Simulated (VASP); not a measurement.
# SnSe2: structure and properties in VASP

What structure and properties does r2SCAN + rVV10 give SnSe2, and how near are they to the measured ones? The steps: relaxing cell and atoms (r2SCAN + rVV10), second relaxation, single point with fields (r2SCAN + rVV10), bands along the symmetry lines (r2SCAN + rVV10), density of states (r2SCAN + rVV10), vibrations at Γ (r2SCAN + rVV10), optical spectrum (r2SCAN + rVV10), bands along the symmetry lines (r2SCAN + rVV10 + SOC), bands along the symmetry lines (HSE06) and bands along the symmetry lines (TB-mBJ). The start is a cell from a database of measured crystal structures.

Method: r2SCAN with rVV10; plane waves and PAW (Sn_d, Se), in the first sound run; inputs show where later runs differ, in VASP 6.6.1.

Experimental background.

“Metallic conduction induced by direct anion site doping in layered SnSe2” (2016, pmc:4726434) reports for SnSe2, hexagonal layered, by powder X-ray diffraction (undoped polycrystalline, melt reaction and annealing): lattice constant a (a, undoped sample A) 3.81043 ± 0.00035 Å; lattice constant c (c, undoped sample A) 6.13279 ± 0.00037 Å.

For SnSe2, H1 hexagonal (CdI2-type, 1T) (commercial single crystal, neon medium, low pressure (value not stated), 300 K), “Unusual pressure-induced periodic lattice distortion in SnSe2” (2018, arxiv:1807.04993) gives, by Raman in diamond anvil cell, 488 nm excitation: Raman mode (Eg, approximate position in the low-pressure spectrum) about 120 cm⁻¹ [Rounded position in the low-pressure spectrum; exact pressure not stated, may not be …]; Raman mode (A1g, approximate position in the low-pressure spectrum) about 190 cm⁻¹ [Rounded position in the low-pressure spectrum; exact pressure not stated, may not be …].

## Step 1: Starting point

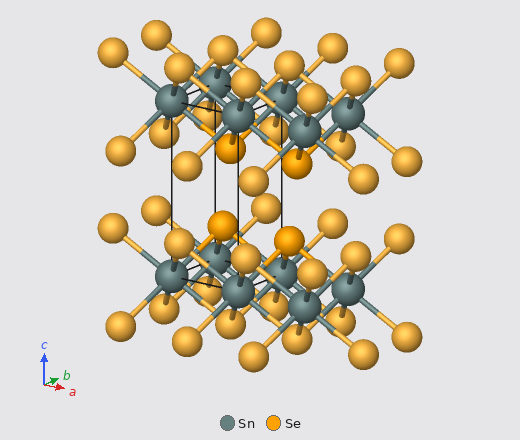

The cell as given, slightly off an axis (tin teal, selenium orange). 2×1×1 cells are drawn. Some periodic images of atoms are drawn too.

Structure file:

```xyz
3
Lattice="3.8110 0.0000 0.0000 -1.9055 3.3004 0.0000 0.0000 0.0000 6.1360" Properties=species:S:1:pos:R:3 pbc="T T T"
Sn    0.0000    0.0000    0.0000
Se    0.0000    2.2003    1.5279
Se    1.9055    1.1001    4.6081
```

## Step 2: Relaxing cell and atoms (r2SCAN + rVV10)

The start need not lie at this functional's minimum. ISIF = 3 frees volume, shape and positions, and EDIFFG sets the threshold on forces and stress at which the search stops. r2SCAN adds the kinetic-energy density, costs more than a GGA and is run with LASPH. LUSE_VDW switches on a nonlocal correlation term for dispersion.

INCAR reads:

```
SYSTEM = SnSe2
PREC = Accurate
ENCUT = 400
EDIFF = 1E-06
NELM = 100
ISMEAR = 0
SIGMA = 0.05
LREAL = .FALSE.
ALGO = Normal
METAGGA = R2SCAN
LUSE_VDW = .TRUE.
IVDW_NL = 2
BPARAM = 11.95
CPARAM = 0.0093
LASPH = .TRUE.
NBANDS = 19
LORBIT = 11
LWAVE = .FALSE.
LCHARG = .FALSE.
KPAR = 2
IBRION = 2
NSW = 60
ISIF = 3
EDIFFG = -0.01
```

POSCAR reads:

```
SnSe2
1.0
    3.8110000000      0.0000000000      0.0000000000
   -1.9055000000      3.3004228138      0.0000000000
    0.0000000000      0.0000000000      6.1360000000
Sn Se
1 2
Direct
    0.0000000000      0.0000000000      0.0000000000
    0.3333333333      0.6666666667      0.2490000000
    0.6666666667      0.3333333333      0.7510000000
```

KPOINTS reads:

```
Automatic mesh
0
Gamma
7 7 4
0 0 0
```

PAW data sets: Sn_d and Se (PBE family, release 64).

Command:

```sh
mpirun -np 2 vasp_std
```

Log:

```text
[banner, memory and clock lines left out]
running    2 mpi-ranks, on    1 nodes
 distrk:  each k-point on    1 cores,    2 groups
 distr:  one band on    1 cores,    1 groups

 POSCAR found type information on POSCAR SnSe
 POSCAR found :  2 types and       3 ions
|                                                                             |
|               ----> ADVICE to this user running VASP <----                  |
|                                                                             |
|     You have switched on vdW-DFT.                                           |
|     This routine was written and supplied by Jiri Klimes. We recommend      |
|     that you carefully read and cite the following publications:            |
|       J. Klimes, D.R. Bowler, A. Michelides                                 |
|          J. Phys.: Cond Matt. 22 022201 (2010)                              |
|       J. Klimes, D.R. Bowler, A. Michelides                                 |
|          Phys. Rev. B. 83, 195131 (2011)                                    |
|     and references therein.                                                 |
|                                                                             |

|                                                                             |
|               ----> ADVICE to this user running VASP <----                  |
|                                                                             |
|     You enforced a specific xc type in the INCAR file but a different       |
|     [... a line on the potential file left out ...]
|     I HOPE YOU KNOW WHAT YOU ARE DOING!                                     |
|                                                                             |

 LDA part: xc-table for (None), standard interpolation
 POSCAR, INCAR and KPOINTS ok, starting setup
 FFT: planning ... GRIDC
 FFT: planning ... GRID_SOFT
 FFT: planning ... GRID
 WAVECAR not read
 entering main loop
       N       E                     dE             d eps       ncg     rms          rms(c)
Total rVV10 correction in eV:      0.6099499    29.3807388
Total rVV10 correction in eV:      0.6099499    29.3807388
DAV:   1     0.142593130558E+03    0.14259E+03   -0.10879E+04  1073   0.132E+03
DAV:   2    -0.374856017006E+02   -0.18008E+03   -0.17467E+03  1149   0.355E+02
DAV:   3    -0.577141651512E+02   -0.20229E+02   -0.19924E+02  1312   0.111E+02
DAV:   4    -0.583556011300E+02   -0.64144E+00   -0.64049E+00  1274   0.208E+01
DAV:   5    -0.583713261755E+02   -0.15725E-01   -0.15724E-01  1501   0.333E+00    0.612E+00
Total rVV10 correction in eV:      0.6207703    29.3807404
Total rVV10 correction in eV:      0.6207703    29.3807404
DAV:   6    -0.539287960594E+02    0.44425E+01   -0.15199E+00  1278   0.185E+01    0.419E+00
Total rVV10 correction in eV:      0.6345911    29.3807404
Total rVV10 correction in eV:      0.6345911    29.3807404
DAV:   7    -0.539308138089E+02   -0.20177E-02   -0.22551E-01  1200   0.274E+00    0.134E+00
Total rVV10 correction in eV:      0.6389889    29.3807404
Total rVV10 correction in eV:      0.6389889    29.3807404
DAV:   8    -0.539354966453E+02   -0.46828E-02   -0.11239E-02  1204   0.109E+00    0.312E-01
Total rVV10 correction in eV:      0.6405909    29.3807404
Total rVV10 correction in eV:      0.6405909    29.3807404
DAV:   9    -0.539363128753E+02   -0.81623E-03   -0.19151E-03  1205   0.309E-01    0.872E-02
Total rVV10 correction in eV:      0.6408619    29.3807404
Total rVV10 correction in eV:      0.6408619    29.3807404
DAV:  10    -0.539363603581E+02   -0.47483E-04   -0.20770E-04  1273   0.150E-01    0.412E-02
Total rVV10 correction in eV:      0.6411131    29.3807404
Total rVV10 correction in eV:      0.6411131    29.3807404
DAV:  11    -0.539363895729E+02   -0.29215E-04   -0.49204E-05  1157   0.592E-02    0.104E-02
Total rVV10 correction in eV:      0.6412333    29.3807404
Total rVV10 correction in eV:      0.6412333    29.3807404
DAV:  12    -0.539363919294E+02   -0.23565E-05   -0.56285E-06  1234   0.195E-02    0.343E-03
Total rVV10 correction in eV:      0.6412548    29.3807404
Total rVV10 correction in eV:      0.6412548    29.3807404
DAV:  13    -0.539363921716E+02   -0.24218E-06   -0.60579E-07   682   0.552E-03
Total rVV10 correction in eV:      0.6412582    29.3807404
Total rVV10 correction in eV:      0.6412582    29.3807404
Total rVV10 correction in eV:      0.6412598    29.3807404
Total rVV10 correction in eV:      0.6412598    29.3807404
   1 F= -.53936392E+02 E0= -.53936392E+02  d E =-.539364E+02
 curvature:   0.00 expect dE= 0.000E+00 dE for cont linesearch  0.000E+00
 trial: gam= 0.00000 g(F)=  0.323E-01 g(S)=  0.972E-01 ort = 0.000E+00 (trialstep = 0.100E+01)
 search vector abs. value=  0.130E+00
 bond charge predicted
       N       E                     dE             d eps       ncg     rms          rms(c)
Total rVV10 correction in eV:      0.6365912    29.3807404
Total rVV10 correction in eV:      0.6365912    29.3807404
DAV:   1    -0.545728347526E+02   -0.63644E+00   -0.18118E+01  1354   0.676E+01    0.465E+00
Total rVV10 correction in eV:      0.6476326    29.3807379
Total rVV10 correction in eV:      0.6476326    29.3807379
DAV:   2    -0.541034281941E+02    0.46941E+00   -0.10656E+00  1393   0.153E+01    0.222E+00
Total rVV10 correction in eV:      0.6587821    29.3807379
Total rVV10 correction in eV:      0.6587821    29.3807379
DAV:   3    -0.539443197269E+02    0.15911E+00   -0.44081E-01  1418   0.986E+00    0.400E-01
Total rVV10 correction in eV:      0.6601941    29.3807380
Total rVV10 correction in eV:      0.6601941    29.3807380
DAV:   4    -0.539414862444E+02    0.28335E-02   -0.26943E-02  1150   0.160E+00    0.262E-01
Total rVV10 correction in eV:      0.6611086    29.3807380
Total rVV10 correction in eV:      0.6611086    29.3807380
DAV:   5    -0.539404898267E+02    0.99642E-03   -0.14643E-03  1387   0.298E-01    0.151E-01
Total rVV10 correction in eV:      0.6618889    29.3807380
Total rVV10 correction in eV:      0.6618889    29.3807380
DAV:   6    -0.539402546463E+02    0.23518E-03   -0.53281E-04  1651   0.233E-01    0.452E-02
Total rVV10 correction in eV:      0.6621620    29.3807380
Total rVV10 correction in eV:      0.6621620    29.3807380
DAV:   7    -0.539402365773E+02    0.18069E-04   -0.68348E-05  1181   0.967E-02    0.198E-02
Total rVV10 correction in eV:      0.6623234    29.3807380
Total rVV10 correction in eV:      0.6623234    29.3807380
DAV:   8    -0.539402382598E+02   -0.16825E-05   -0.12835E-05  1318   0.357E-02    0.545E-03
Total rVV10 correction in eV:      0.6623544    29.3807380
Total rVV10 correction in eV:      0.6623544    29.3807380
DAV:   9    -0.539402394008E+02   -0.11411E-05   -0.12796E-06   671   0.128E-02    0.197E-03
Total rVV10 correction in eV:      0.6623606    29.3807380
Total rVV10 correction in eV:      0.6623606    29.3807380
DAV:  10    -0.539402389876E+02    0.41325E-06   -0.29950E-07   568   0.768E-03
Total rVV10 correction in eV:      0.6623644    29.3807380
Total rVV10 correction in eV:      0.6623644    29.3807380
Total rVV10 correction in eV:      0.6623643    29.3807380
Total rVV10 correction in eV:      0.6623643    29.3807380
   2 F= -.53940239E+02 E0= -.53940239E+02  d E =-.384682E-02
[... from here on, the cycles between the ionic steps are left out ...]
   3 F= -.53968535E+02 E0= -.53968535E+02  d E =-.321427E-01
   4 F= -.53968534E+02 E0= -.53968534E+02  d E =-.321418E-01
   5 F= -.53969994E+02 E0= -.53969994E+02  d E =-.145984E-02
   6 F= -.53970206E+02 E0= -.53970206E+02  d E =-.167164E-02
   7 F= -.53970206E+02 E0= -.53970206E+02  d E =-.167247E-02
   8 F= -.53970234E+02 E0= -.53970234E+02  d E =-.271289E-04
   9 F= -.53970248E+02 E0= -.53970248E+02  d E =-.417032E-04
  10 F= -.53970258E+02 E0= -.53970258E+02  d E =-.100539E-04
  11 F= -.53970286E+02 E0= -.53970286E+02  d E =-.374724E-04
  12 F= -.53970328E+02 E0= -.53970328E+02  d E =-.803180E-04
 curvature:  -2.79 expect dE=-0.655E-04 dE for cont linesearch -0.125E-04
 ZBRENT: increasing intervall
 opt :   2.1554  next Energy=   -53.970346 (dE=-0.974E-04)
 bond charge predicted
       N       E                     dE             d eps       ncg     rms          rms(c)
Total rVV10 correction in eV:      0.6480866    29.3807396
Total rVV10 correction in eV:      0.6480866    29.3807396
DAV:   1    -0.539713930008E+02   -0.10645E-02   -0.61206E-02  1254   0.257E+00    0.197E-01
Total rVV10 correction in eV:      0.6476822    29.3807398
Total rVV10 correction in eV:      0.6476822    29.3807398
DAV:   2    -0.539706731563E+02    0.71984E-03   -0.39206E-03  1385   0.764E-01    0.106E-01
Total rVV10 correction in eV:      0.6472896    29.3807398
Total rVV10 correction in eV:      0.6472896    29.3807398
DAV:   3    -0.539703567972E+02    0.31636E-03   -0.69314E-04  1375   0.390E-01    0.317E-02
Total rVV10 correction in eV:      0.6471442    29.3807398
Total rVV10 correction in eV:      0.6471442    29.3807398
DAV:   4    -0.539703461126E+02    0.10685E-04   -0.88169E-05  1536   0.823E-02    0.152E-02
Total rVV10 correction in eV:      0.6471102    29.3807398
Total rVV10 correction in eV:      0.6471102    29.3807398
DAV:   5    -0.539703477982E+02   -0.16856E-05   -0.52200E-06  1208   0.185E-02    0.802E-03
Total rVV10 correction in eV:      0.6470828    29.3807398
Total rVV10 correction in eV:      0.6470828    29.3807398
DAV:   6    -0.539703500262E+02   -0.22280E-05   -0.10620E-06   618   0.119E-02    0.193E-03
Total rVV10 correction in eV:      0.6470693    29.3807398
Total rVV10 correction in eV:      0.6470693    29.3807398
DAV:   7    -0.539703503706E+02   -0.34447E-06   -0.29964E-07   541   0.534E-03
Total rVV10 correction in eV:      0.6470622    29.3807398
Total rVV10 correction in eV:      0.6470622    29.3807398
Total rVV10 correction in eV:      0.6470637    29.3807398
Total rVV10 correction in eV:      0.6470637    29.3807398
  13 F= -.53970350E+02 E0= -.53970350E+02  d E =-.102235E-03
 curvature:  -3.82 expect dE=-0.871E-05 dE for cont linesearch -0.155E-05
 trial: gam= 0.00000 g(F)=  0.385E-06 g(S)=  0.189E-05 ort =-0.147E-04 (trialstep = 0.509E+00)
 search vector abs. value=  0.228E-05
 reached required accuracy - stopping structural energy minimisation
```

The job ended after 7.4 min (2 MPI ranks of Intel Xeon 6975P-C (Granite Rapids), shared host; peak memory 0.6 GiB; 14 min of CPU time).

The logs omit lines about the potential files and the build; timing stands in the text.

Parts of OUTCAR (step 2):

```text
ion  position               nearest neighbor table
   1  0.000  0.000  0.000-   2 2.68   3 2.68   2 2.68   3 2.68   3 2.68   2 2.68
   2  0.333  0.667  0.249-   1 2.68   1 2.68   1 2.68
   3  0.667  0.333  0.751-   1 2.68   1 2.68   1 2.68

  LATTYP: Found a hexagonal cell.
 ALAT       =     3.8110000000
 C/A-ratio  =     1.6100760955

 Subroutine GETGRP returns: Found 12 space group operations
 (whereof 12 operations were pure point group operations)

The static configuration has the point symmetry D_3d.

 Found     28 irreducible k-points:

   k-points           NKPTS =     28   k-points in BZ     NKDIM =     28   number of bands    NBANDS=     19

   dimension x,y,z NGX =    28 NGY =   28 NGZ =   40
   dimension x,y,z NGXF=    56 NGYF=   56 NGZF=   80

   ENCUT  =  400.0 eV  29.40 Ry    5.42 a.u.   6.21  6.21 10.01*2*pi/ulx,y,z

   NELECT =      26.0000    total number of electrons

 k-points in reciprocal lattice and weights: Automatic mesh
   0.00000000  0.00000000  0.00000000       0.005
   0.14285714  0.00000000  0.00000000       0.031
   0.28571429 -0.00000000  0.00000000       0.031
   0.42857143 -0.00000000  0.00000000       0.031
   0.14285714  0.14285714  0.00000000       0.031
   0.28571429  0.14285714  0.00000000       0.061
   0.42857143  0.14285714  0.00000000       0.031
   0.28571429  0.28571429  0.00000000       0.031
   0.00000000  0.00000000  0.25000000       0.010
[...]
0.42857143  0.14285714  0.50000000       0.031
   0.28571429  0.28571429  0.50000000       0.031

 average (electrostatic) potential at core
       1-108.6129       2 -58.0565       3 -58.0565

 E-fermi :   3.8664

 k-point     1 :       0.0000    0.0000    0.0000
  band No.  band energies     occupation
    ...
      9       3.0337      2.00000
     10       3.0337      2.00000
     11       3.3101      2.00000
     12       3.3101      2.00000
     13       3.5271      2.00000
     14       5.0070      0.00000
     15       7.1572      0.00000
     16       8.6634      0.00000
     17       8.6634      0.00000
     18      12.2798      0.00000
    ...

 k-point     2 :       0.1429    0.0000    0.0000
  band No.  band energies     occupation
    ...
      9       1.3742      2.00000
     10       2.3688      2.00000
     11       2.3832      2.00000
     12       3.5550      2.00000
     13       3.5642      2.00000
     14       6.0709      0.00000
     15       7.7920      0.00000
     16       8.6331      0.00000
     17       9.0148      0.00000
     18      11.6360      0.00000
    ...

 k-point     3 :       0.2857   -0.0000    0.0000
  band No.  band energies     occupation
    ...
      9      -0.1561      2.00000
     10       1.0404      2.00000
     11       1.5921      2.00000
     12       3.2497      2.00000
     13       3.4967      2.00000
     14       5.6379      0.00000
     15       8.0527      0.00000
     16       9.3999      0.00000
     17       9.8505      0.00000
     18      10.4999      0.00000
    ...

  Total        0.0076138      0.0076138      0.0013353     -0.0000000     -0.0000000      0.0000000
  in kB        0.1544037      0.1544037      0.0270789     -0.0000000     -0.0000000      0.0000000
  external PRESSURE =       0.1119621 kB  Pullay stress =       0.0000000 kB

  energy-cutoff  :      400.00
  volume of cell :       79.01
      direct lattice vectors                 reciprocal lattice vectors
     3.829328226 -0.000000000 -0.000000000     0.261142410  0.150770640 -0.000000000
    -1.914664113  3.316295523 -0.000000000     0.000000000  0.301541281 -0.000000000
     0.000000000  0.000000000  6.221292937     0.000000000  0.000000000  0.160738292

 POSITION                                       TOTAL-FORCE (eV/Angst)
 -----------------------------------------------------------------------------------
     -0.00000      0.00000     -0.00000         0.000000      0.000000      0.000000
     -0.00000      2.21086      1.57725        -0.000000     -0.000000     -0.001997
      1.91466      1.10543      4.64404         0.000000      0.000000      0.001997
 -----------------------------------------------------------------------------------
    total drift:                                0.000000     -0.000000     -0.000000

  FREE ENERGIE OF THE ION-ELECTRON SYSTEM (eV)
  ---------------------------------------------------
  free  energy   TOTEN  =       -53.9703503706 eV

  energy  without entropy=      -53.9703503706  energy(sigma->0) =      -53.97035037

 reached required accuracy - stopping structural energy minimisation

 total charge
# of ion       s       p       d       tot
------------------------------------------
    1        1.019   1.047  10.103  12.168
    2        1.480   2.352   0.028   3.860
    3        1.480   2.352   0.028   3.860
--------------------------------------------------
tot          3.979   5.751  10.158  19.888

[... 3 further parts left out ...]
```

CONTCAR:

```
SnSe2
   1.00000000000000
     3.8293282260571382   -0.0000000000000000   -0.0000000000000000
    -1.9146641130285691    3.3162955231714668   -0.0000000000000001
     0.0000000000000001    0.0000000000000001    6.2212929373951011
  Sn              Se
     1     2
Direct
     0.0000000000000000    0.0000000000000000    0.0000000000000000
     0.3333333332999970    0.6666666667000030    0.2535250628119368
     0.6666666667000030    0.3333333332999970    0.7464749371880633
```

The gap is read on the k-mesh alone, so it is an upper bound where the band edges lie off the mesh. The PAW data sets were made with PBE, which is usual practice but a small mismatch for other functionals. The run keeps the 12 symmetry operations of its start, so it cannot find a distortion of lower symmetry.

(Part 1 of 7 ends here.)

[Lines on the potential files, build, host, timing and source positions are cut from VASP's logs without a mark.]

[Logs are printed without paths, hosts, clocks, repeated set-up lines and the standing remarks that a program may print on its own settings, such as how far it seeks lower states.]

[Hosts, paths, dates, database ids (printed as entryN), source tags and the programs' standing remarks are cut or masked in the printed files.]

[A measured line is paired with the nearest computed mode of its activity, which favours agreement.]

[In band tables of VASP the shares of atoms and orbitals are scaled to a sum of 1 inside the atoms' spheres.]
